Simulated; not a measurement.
**Single-point calculation, with input and output: W₄S₉**

- system: W₄S₉ (slab, 13 atoms in the cell)
- method: DFT PBE+D3(BJ), scalar-relativistic, plane waves, PAW, no spin polarisation

The structure derives from a Materials Project entry. It belongs to a series of runs on one base structure; here: S at a hollow S-S-S site.

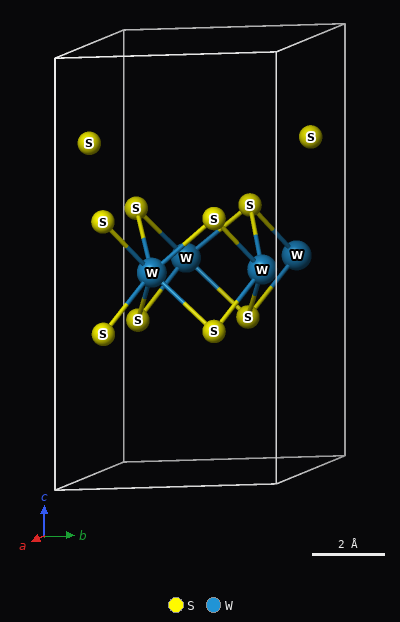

*The structure as given in the input (ball-and-stick view of the cell of the calculation, with the vacuum cut short, seen slightly off an axis).*

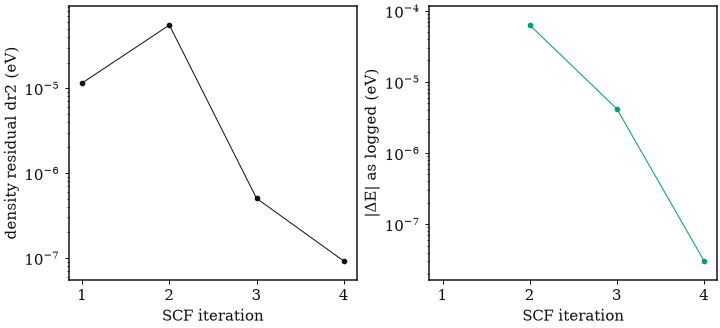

*Convergence of the self-consistent field: density residual dr2 and size of the energy change against the SCF iteration.*

The residual comes down, with one marked jump up, by a factor of about 5, at step 2.

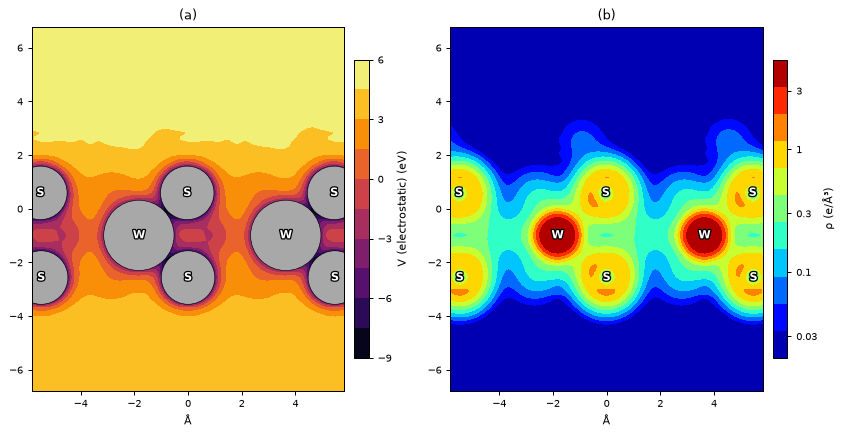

*(a) electrostatic potential energy of an electron; (b) valence pseudo-density on the (110) plane of the calculation cell, a cut from vacuum to vacuum. Grey discs, where drawn, cover atomic cores.*

Atoms in the plane: S and W. W–S (2.41 Å): the density is about 0.62 e/Å³ at the midpoint. The density dies away to nearly zero in the vacuum. Core electrons are frozen (PAW), so the fields are smoothed inside the atomic spheres.

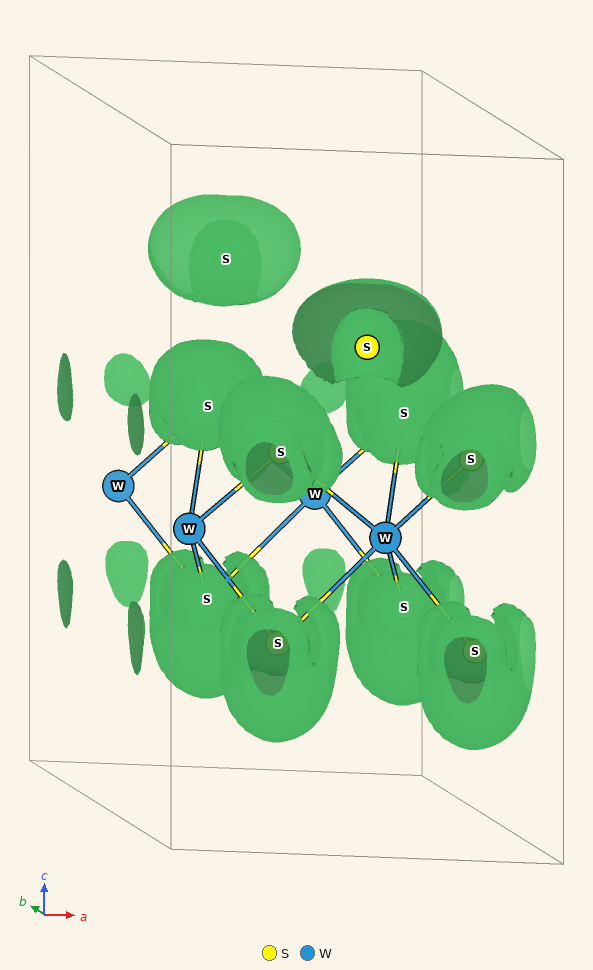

*Isosurface of the electron localisation function at 0.8 (green), seen slightly off an axis. Core shells and regions of very low density are left out. Sticks mark near contacts.*

Counts are for one cell; the picture repeats the cell along the surface.  Values along the shortest contacts: W–S (2.40 Å): the ELF is about 0.50 at the midpoint.

The input and output of the run follow.

The input
```yaml
crystal:
  lattice:
    - [6.3187020704, -5.7e-09, 0.0]
    - [-3.1593510302, 5.4721565147, 0.0]
    - [0.0, 0.0, 24.212148807]
  atoms:
    - { symbol: S, position: [0.3323734358, 0.1676265642, 0.4100650215] }
    - { symbol: S, position: [0.3323734358, 0.6647468716, 0.4100650215] }
    - { symbol: S, position: [0.8352531284, 0.1676265642, 0.4100650215] }
    - { symbol: S, position: [0.8333333333, 0.6666666667, 0.4096352082] }
    - { symbol: W, position: [0.1666666667, 0.3333333333, 0.4759429355] }
    - { symbol: W, position: [0.1659902514, 0.8329951257, 0.4749190203] }
    - { symbol: W, position: [0.6670048743, 0.3340097486, 0.4749190203] }
    - { symbol: W, position: [0.6670048743, 0.8329951257, 0.4749190203] }
    - { symbol: S, position: [0.3378823759, 0.1621176241, 0.5402668122] }
    - { symbol: S, position: [0.3378823759, 0.6757647519, 0.5402668122] }
    - { symbol: S, position: [0.8242352481, 0.1621176241, 0.5402668122] }
    - { symbol: S, position: [0.8333333333, 0.6666666667, 0.5407895847] }
    - { symbol: S, position: [0.5, 0.0, 0.6221857863] }
basis:
  ecutwfc: 420.0
  fft_grid_basis: typed
kpoints:
  mp_grid: { grid: [12, 12, 1] }
hamiltonian:
  xc: pbe
  dispersion: d3bj
  pseudopotentials: { kind: paw }
scf:
  occupations: { method: gaussian, width: 0.05 }
output:
  forces: true
  eigenvalues: true
  band_densities:
    - { e_range: [-2.1, -1.3] }
    - { e_range: [-1.3, -0.7] }
    - { e_range: [-0.7, -0.35] }
    - { e_range: [-0.35, 0.0] }
    - { e_range: [0.0, 0.35] }
    - { e_range: [0.35, 0.7] }
    - { e_range: [0.7, 1.3] }
    - { e_range: [1.3, 1.9] }
  band_residual_tolerance: 1.0e-05
  write_potential: true
  elf: true
  write_density: true
  volumetric_format: npy
efield:
  axis: 3
  dipole_correction: true
  ramp_width: 0.04
checkpoint:
  read: start.run
  write: ck
  compress: false
  write_wavefunctions: false
  write_every: 100000
```

Launch command:
```bash
dft run input.yaml --threads 4 --pin off --max-ram 8847MiB --backend cpu --events-out ev --progress --plain --runs-dir out
```

Output
```
Warning: checkpoint.read: spin treatment differs: saved collinear, current unpolarized; the saved charge density seeds this run and the saved magnetisation is not carried: this deck is unpolarised; the saved density holds an absolute magnetisation of 1.1e-4 μB; saved orbitals and DFT+U occupations are not carried; the saved PAW projector densities are carried summed over spin
Engine: dft, aarch64-unknown-linux-gnu
Pseudopotentials: kind: paw
Pseudopotential: S, paw, valence charge 6, recommended cutoff 420 eV (normal), S.paw
Pseudopotential: W, paw, valence charge 14, recommended cutoff 420 eV (normal), W.paw
Functional definition: PBE
  parameter kappa = 0.804
  parameter beta = 0.06672455060314922
  exchange = pbe_x(kappa = kappa, mu = beta*pi^2/3)
  correlation = pbe_c(beta = beta)
Crystal: 13 atoms, lattice volume = 837.182 Å³
Basis set: ecut = 420 eV, 16449 PW (Γ), exchange–correlation on 90×90×324 points (8 copies of the dense FFT grid, shifted against one another)
Bands: 68, of which v1, the nominal top of the filled ones, is band 55 counted from 1 (54 counted from 0)
Symmetry: 6 space group operations
Space group: P3m1 (ITA 156), of the structure as read, at distance tolerance 9.4e-5 Å
k-points: 19 of 144 (time reversal used)
Non-local potential: S, projectors of the file, l = 0: 2, l = 1: 2, l = 2: 2
Non-local potential: W, projectors of the file, l = 0: 3, l = 1: 2, l = 2: 2, l = 3: 1
PAW form: soft (Blöchl's): semilocal exchange-correlation on the pseudo side does not see the compensation charge
PAW one-centre angular grid: S, 110 points (default); XC on 64 Gauss nodes
PAW one-centre angular grid: W, 590 points (default); XC on 64 Gauss nodes
Initial density: read from a saved state, or passed on in memory by an earlier SCF of this step, an earlier step, the calling program or the single point that the run made first
Initial wavefunctions: pseudopotential atomic-orbital guess
Functional: x = pbe(κ = 0.804, μ = 0.2195149727645171), c = pbe(β = 0.06672455060314922)
iter 1 solved again at ethr=8.36e-7 eV; its pass at ethr=3.10e-3 eV (dr2=9.20e-4 eV) is discarded
SCF iter   1: F=—  HF=-49668.691475 eV  |F-HF|=—  |Δ(HF+E_count)|=         —  Δρ=1.88e-5  dr2=1.15e-5  ethr=8.36e-7  p=-0.162 e·Å  D=-3.49e-2 V/Å  ΔV_dip=0.85 eV  dr2_dipole=1.79e-6  V_vac-E_F(+/−)=6.07/5.23 eV  ⟨swp⟩=4.2  Hψ=10541  notcnv=0
efield: sawtooth ramp at fractional position 0.9800 (handed on by an earlier solve), width 0.0400; the density the first Hamiltonian is built on has a dipole p = -0.162 e·Å; the dipole correction subtracts the counter field D = -3.49e-2 V/Å, which shifts the + side's vacuum level by +0.85 eV against the − side's; the planar-averaged density in the ramp window peaks in size at 1.5e-6 e/Å³
preconditioner: auto → Resta (q_TF=auto, 1.945 Å⁻¹)  ε∞=2.9  [insulator: Δε(μ)=0.176 eV  Ē_g=8.185 eV  σ=0.050 eV  W_gap=0.99  n_scr=92 (ndim 8)  ℏωp=11.3 eV  f_vac=0.687  D(μ)=0.11/eV (n_scr^D=0)  ε∞_Penn≈2.9  vacuum switching on, ρ_ref=4.9e-3 e/Å³]
SCF iter   2: F=—  HF=-49668.691413 eV  |F-HF|=—  |Δ(HF+E_count)|=   6.28e-5  Δρ=2.98e-5  dr2=5.53e-5  ethr=1.04e-8  p=-0.162 e·Å  D=-3.51e-2 V/Å  ΔV_dip=0.85 eV  dr2_dipole=1.06e-5  V_vac-E_F(+/−)=6.07/5.22 eV  ⟨swp⟩=3.1  Hψ=2591  notcnv=0
SCF iter   3: F=—  HF=-49668.691408 eV  |F-HF|=—  |Δ(HF+E_count)|=   4.16e-6  Δρ=4.00e-6  dr2=5.03e-7  ethr=1.04e-8  p=-0.162 e·Å  D=-3.50e-2 V/Å  ΔV_dip=0.85 eV  dr2_dipole=1.03e-7  V_vac-E_F(+/−)=6.07/5.23 eV  ⟨swp⟩=2.0  Hψ=1666  notcnv=0
SCF iter   4: F=-49668.691408 eV  HF=-49668.691408 eV  |F-HF|=8.35e-8  |Δ(HF+E_count)|=   3.04e-8  Δρ=1.70e-6  dr2=9.20e-8  ethr=9.09e-11  p=-0.162 e·Å  D=-3.50e-2 V/Å  ΔV_dip=0.85 eV  dr2_dipole=8.06e-10  V_vac-E_F(+/−)=6.07/5.23 eV  ⟨swp⟩=24.9  Hψ=14319  notcnv=0
SCF 1 converged in 4 iterations: F = -49668.691408 eV  dr2 = 9.20e-8
  greatest PAW one-centre occupation: 1.000 electrons in one spin orbital (limit 2), on the W atom at site 7 (counted from 0), in its partial waves of l = 0
WARN: The output density's exchange-correlation potential varies sharply where the density is thin. Do not read a vacuum level from v_tot or v_xc, or from such a field of the output density. On a cell that repeats whose density bears no net charge and no dipole along the vacuum's axis use v_es (v_loc + v_h of the components); under efield.dipole_correction with no amplitude use v_es + v_field, which holds any external_charges[].barrier, or the levels of the report's work_function block, which leave it out; under a non-zero efield.amplitude the vacuum is tilted and has no level; on a cell that repeats and bears such a dipole with no correction it is tilted too, and efield.dipole_correction with no amplitude gives each side of its ramp a level where efield: is served; in a cell that repeats whose density bears a net charge (total_charge, or a fill off its count) it is curved and has none; of a slab under crystal.periodic whose density bears no net charge use v_es, which has a level on each side, short of where the two are joined; of another it falls or rises all the way out and has none; of a slab beside external_charges read slab_vacuum_level instead, which it has where they leave it neutral. The grid or the basis barely resolves most such structure, and the values can differ between equally converged runs; as a rule a tighter scf.convergence.dr2_threshold does not remove it. Where the density itself ripples (under the LDA too) a higher basis.ecutwfc lessens it. The files hold the spikes' plane waves up to the density's cutoff. Files: v_tot_of_output_density and the like, and their columns of v_z.tsv (output.write_potential); v_xc_of_output_density and the like, and their columns of v_comp_z.tsv (output.write_potential_components). Measured: with its Gaussian average of σ = 0.25 Å subtracted twice, the exchange-correlation potential is over 0.1 eV at 937 of the grid points where the equally averaged density (valence and model cores) is under 1e-3 e/Å³, and 0.491 eV at the most among them, at an averaged density of 5.4e-4 e/Å³. The input density's (outcome.potential() and, of a run that writes arrays, v_tot and v_xc) is over 0.1 eV, so measured, at 936 points of its own thin density, 0.492 eV at the most. See output.write_potential in the manual, Limitations
SCF converged after 4 iterations
Free energy (F): -49668.691408 eV
Harris-Foulkes:  -49668.691408 eV  (|F-HF|=8.35e-8)
Internal energy: -49668.691271 eV  (E = F + TS)
E sigma→0 (E₀):  -49668.691340 eV
Entropy (-TS):   -0.000137 eV (-0.011 meV/atom)
Fermi energy:    -1.020084 eV
Dipole field:    D = -0.034972 V/Å  (p = -0.161798 e·Å, saw-weighted, corrected)
Work function:   Φ+ = 6.0745 eV   Φ− = 5.2278 eV
Levels:          The Fermi level and band energies are counted from a zero that moves with the ramp; work functions are not
--- Per-component energies (eV) ---
  E_band       = -2087.984674
  E_kinetic    = 2769.069007
  E_local      = -86945.821710  (includes V_loc(G=0)·N_el)
  E_nonlocal   = 258.839457
  E_hartree    = 42060.421417
  E_xc         = -1943.047057
  E_vxc        = -1743.921124  (∫ρ·V_xc dr)
  E_paw        = -39652.746905  (= ΣΔE_a)
  E_vpaw       = -545.487338  (= ΣTr[D̂ρ^β])
  E_aug_tail   = -0.000245  (compensation charges beyond the density's cutoff)
  E_efield     = 0.002829  (sawtooth field / dipole correction)
  E_vefield    = -1.559591  (∫n·V_field dr)
  E_ewald      = 33788.645069
  E_disp       = -4.053133  (pairwise vdW)
  E_smearing   = -0.000137  (= −TS)
  E_closure    = 0.000000  (closes the sum)
  Σ components = -49668.691408   (vs F -49668.691408, Δ=0.00e0)
--- Forces (eV/Å), atoms counted from 1 ---
  atom   1  S      0.00071871    -0.00041495    -0.00369278
  atom   2  S      0.00000000     0.00082990    -0.00369278
  atom   3  S     -0.00071871    -0.00041495    -0.00369278
  atom   4  S      0.00000000    -0.00000000    -0.00923726
  atom   5  W      0.00000000     0.00000000     0.01089517
  atom   6  W      0.00540951     0.00312318     0.00649680
  atom   7  W     -0.00000000    -0.00624637     0.00649680
  atom   8  W     -0.00540951     0.00312318     0.00649680
  atom   9  S      0.00104458    -0.00060309    -0.00091606
  atom  10  S      0.00000000     0.00120618    -0.00091606
  atom  11  S     -0.00104458    -0.00060309    -0.00091606
  atom  12  S      0.00000000    -0.00000000    -0.00715524
  atom  13  S      0.00000000     0.00000000    -0.00032718
  max |Σ_I F_I| component: 1.61e-4 eV/Å
--- Band table (eV; the first three rows and the last of 19) ---
  k-point 0: bands = ["-75.4295", "-75.4150", "-75.4150", "-75.2818", "-39.9349", "-39.8612", "-39.8612", "-39.7138", "-39.6573", "-39.6573", "-39.6264", "-39.6168", "-39.6168", "-39.6122", "-39.4642", "-39.4642", "-16.4533", "-14.9279", "-14.2784", "-14.2784", "-14.1570", "-13.9926", "-13.9550", "-13.9550", "-12.0652", "-8.1244", "-8.0491", "-8.0491", "-7.8499", "-6.8665", "-6.8665", "-6.8101", "-6.1479", "-6.1479", "-5.9004", "-4.9530", "-4.9263", "-4.9263", "-4.3136", "-4.3136", "-4.0656", "-3.9925", "-3.9925", "-3.6985", "-3.0913", "-3.0913", "-2.8358", "-2.8358", "-2.7781", "-2.5571", "-2.5523", "-2.5523", "-1.8369", "-1.1105", "-1.1105", "-0.6369", "1.3810", "1.3810", "1.4383", "1.4669", "1.4669", "1.5401", "1.5401", "1.8881", "1.8881", "2.0269", "2.6483", "2.6483"]
  k-point 1: bands = ["-75.4293", "-75.4152", "-75.4150", "-75.2818", "-39.9307", "-39.8575", "-39.8570", "-39.7128", "-39.6583", "-39.6574", "-39.6287", "-39.6205", "-39.6171", "-39.6125", "-39.4691", "-39.4654", "-16.4244", "-14.9188", "-14.3178", "-14.2800", "-14.1694", "-13.9989", "-13.9653", "-13.9540", "-12.0585", "-8.0801", "-8.0090", "-7.9970", "-7.8184", "-6.8632", "-6.8464", "-6.7894", "-6.1423", "-6.1394", "-5.8910", "-4.9743", "-4.9377", "-4.9047", "-4.3949", "-4.2854", "-4.0908", "-3.9795", "-3.9793", "-3.7649", "-3.1463", "-3.0833", "-3.0216", "-3.0147", "-2.8198", "-2.6117", "-2.4329", "-2.4308", "-1.8392", "-1.1285", "-1.1174", "-0.6346", "1.3523", "1.4115", "1.4216", "1.4218", "1.4471", "1.4847", "1.5283", "1.8191", "1.8754", "2.0096", "2.6387", "2.6941"]
  k-point 2: bands = ["-75.4286", "-75.4159", "-75.4150", "-75.2819", "-39.9189", "-39.8468", "-39.8449", "-39.7097", "-39.6614", "-39.6578", "-39.6373", "-39.6314", "-39.6160", "-39.6132", "-39.4828", "-39.4686", "-16.3390", "-14.8949", "-14.4393", "-14.2844", "-14.1935", "-14.0396", "-13.9690", "-13.9511", "-12.0410", "-7.9583", "-7.8938", "-7.8440", "-7.7255", "-6.8536", "-6.8420", "-6.6760", "-6.1250", "-6.1189", "-5.8669", "-5.0337", "-4.9710", "-4.8398", "-4.6210", "-4.2161", "-4.2035", "-3.9617", "-3.9500", "-3.8306", "-3.4409", "-3.4146", "-3.2665", "-2.9918", "-2.8707", "-2.7028", "-2.3262", "-2.3053", "-1.8551", "-1.1756", "-1.1391", "-0.6467", "1.2506", "1.3058", "1.3200", "1.3818", "1.3831", "1.4271", "1.6211", "1.6592", "1.8588", "1.9920", "2.5710", "2.6947"]
  k-point 18: bands = ["-75.4222", "-75.4219", "-75.4151", "-75.2821", "-39.8221", "-39.7961", "-39.7515", "-39.7170", "-39.7014", "-39.6794", "-39.6784", "-39.6655", "-39.6415", "-39.6154", "-39.5179", "-39.5122", "-15.4565", "-15.1413", "-15.1334", "-14.4658", "-14.3074", "-14.2796", "-13.9102", "-13.7609", "-11.9713", "-7.3716", "-7.0337", "-6.9036", "-6.8584", "-6.8500", "-6.2833", "-6.1826", "-6.1503", "-6.0702", "-5.7012", "-5.5675", "-5.5052", "-5.4819", "-5.1547", "-5.0483", "-5.0101", "-4.8306", "-4.1762", "-3.8488", "-3.7743", "-3.7409", "-3.3402", "-3.0296", "-2.9572", "-2.4574", "-2.4074", "-2.3968", "-1.7915", "-1.2833", "-1.1989", "-0.9348", "0.4146", "0.4918", "0.5514", "0.8885", "1.3437", "1.3795", "1.3889", "1.5285", "1.5616", "1.6937", "2.3974", "2.6195"]
--- Band densities, each state counted as filled ---
  window                                       electrons  max residual (eV)  cut levels
  e_range: [-2.1, -1.3]                         6.583333             1.3e-9           0
  e_range: [-1.3, -0.7]                         4.041667             3.3e-9           0
  e_range: [-0.7, -0.35]                        0.000000                  -           0
  e_range: [-0.35, 0]                           4.000000             3.2e-9           0
  e_range: [0, 0.35]                            1.736111             4.6e-6           0
  e_range: [0.35, 0.7]                          0.263889             2.8e-6           0
  e_range: [0.7, 1.3]                           0.000000                  -           0
  e_range: [1.3, 1.9]                           2.541667             3.4e-6           0
```

File band_densities.tsv
```
# window	n_electrons	max_residual_ev	n_cut_levels
# fermi_ev = -1.020084
# range_zeros_ev = -1.020084
# range_zeros_ev: from where a range's energies are measured, in spin up and in spin down where the run solves two channels
e_range_-2.1_-1.3	6.583333	1.274e-9	0
e_range_-1.3_-0.7	4.041667	3.318e-9	0
e_range_-0.7_-0.35	0.000000	-	0
e_range_-0.35_0	4.000000	3.197e-9	0
e_range_0_0.35	1.736111	4.632e-6	0
e_range_0.35_0.7	0.263889	2.838e-6	0
e_range_0.7_1.3	0.000000	-	0
e_range_1.3_1.9	2.541667	3.442e-6	0
```

Results in brief

| quantity | value |
| --- | --- |
| outcome | converged |
| electrons treated | 110 |
| free energy | −49668.6914 eV |
| work function, top face | 6.07 eV |
| work function, bottom face | 5.23 eV |
| Fermi energy | −1.020 eV |
| gap on the k-point mesh | 0.18 eV |
| work function (upper face) | 6.07 eV |
| largest force (length of the vector) | 0.011 eV/Å |
| hardware | 4 threads of Arm Neoverse V1, 24 GiB of memory available, shared host |
| wall time | 45 s (CPU time 2.9 min) |
| peak memory | 1.9 GiB |

The program warns: the exchange-correlation potential is rough where the density is thin. Spin–orbit coupling is left out, which matters for W.
